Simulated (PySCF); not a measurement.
**BrCl (bromine chloride): SVWN5/def2-TZVPPD**

Aim: the vertical electron affinity of BrCl (bromine chloride) at SVWN5/def2-TZVPPD, from 2 runs. Input form: a Python script.

The results are computed with PySCF 2.14.0.

1 further run of the same task is left out (set aside as unsound or not needed).

**Measured values to compare with.**

From NIST CCCBDB, for the gas: dipole moment 0.52 D.

The results are compared with them further down.

## (1) Starting point

The species is BrCl (2 atoms), meant as a singlet with charge 0. As SMILES, `ClBr`. Geometry: the measured bond length.

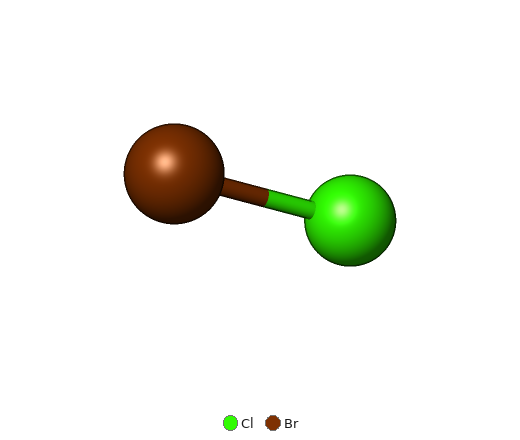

The structure, seen from a chosen angle (chlorine green, bromine brown).

## (2) A single-point energy at SVWN5/def2-TZVPPD

Contents of calc.py:

```python
from pyscf import gto, dft

molecule = gto.M(
    atom='Cl 0.000000 0.000000 0.000000; Br 0.000000 0.000000 2.136065',
    verbose=3,
    max_memory=1860,
    basis='def2-tzvppd',
)

calc0 = dft.RKS(molecule)
calc0.xc = 'svwn'
calc0.conv_tol = 1e-10
calc0.grids.level = 5
calc0.kernel()
if not calc0.converged:
    calc0 = calc0.newton().run(calc0.mo_coeff, calc0.mo_occ)

e_tot = calc0.e_tot
print('E = %.10f Eh' % e_tot)
```

The run is started by

```
OMP_NUM_THREADS=1 python calc.py
```

The log of the run:

```text
converged SCF energy = -3029.32505935976
E = -3029.3250593598 Eh
```

Run time: 5.7 s. Hardware: 1 thread of Arm Neoverse V1, shared host; peak memory 0.37 GiB.

## (3) The doublet anion at the same level

Contents of mol.xyz:

```xyz
2
BrCl
Cl     0.000000     0.000000     0.000000
Br     0.000000     0.000000     2.136065
```

Contents of input.py:

```python
from pyscf import gto, dft

mol = gto.Mole()
mol.atom = 'mol.xyz'
mol.charge = -1
mol.basis = 'def2-tzvppd'
mol.verbose = 3
mol.spin = 1
mol.max_memory = 1860
mol.build()

calc0 = dft.UKS(mol)
calc0.xc = 'svwn'
calc0.conv_tol = 1e-10
calc0.grids.level = 5
calc0.kernel()
if not calc0.converged:
    calc0 = calc0.newton().run(calc0.mo_coeff, calc0.mo_occ)

e_final = calc0.e_tot
print('E = %.10f Eh' % e_final)
```

The run is started by

```
OMP_NUM_THREADS=1 python input.py
```

The log of the run:

```text
converged SCF energy = -3029.37460991114  <S^2> = 0.75057035  2S+1 = 2.0005703
E = -3029.3746099111 Eh
```

Wall time 11 s (1 thread of Arm Neoverse V1, shared host); peak memory 0.37 GiB.

## (4) Outcome

At SVWN5/def2-TZVPPD:

| quantity | value |
| --- | --- |
| singlet BrCl: total energy | -3029.32506 Eh |
| singlet BrCl: dipole moment | 0.43 D |
| singlet BrCl: HOMO energy | -7.19 eV |
| singlet BrCl: LUMO energy | -4.64 eV |
| singlet BrCl: HOMO–LUMO gap | 2.56 eV |
| doublet anion: total energy | -3029.37461 Eh |
| doublet anion: HOMO energy (highest over α and β) | 1.59 eV |
| doublet anion: LUMO energy (lowest over α and β) | 2.14 eV |
| doublet anion: ⟨S²⟩ | 0.751 |
| vertical electron affinity (to the doublet anion) | 1.348 eV |

What this shows: At fixed nuclei the extra electron is bound by 1.35 eV (130 kJ/mol). At SVWN5/def2-TZVPPD: Experiment gives 0.52 D for the dipole moment (NIST CCCBDB), so the computed value is 0.09 D (18 %) too low. The HOMO (doublet anion) lies at positive energy, 1.59 eV, as semi-local functionals often give for anions; only total energies tell whether the electron is bound.
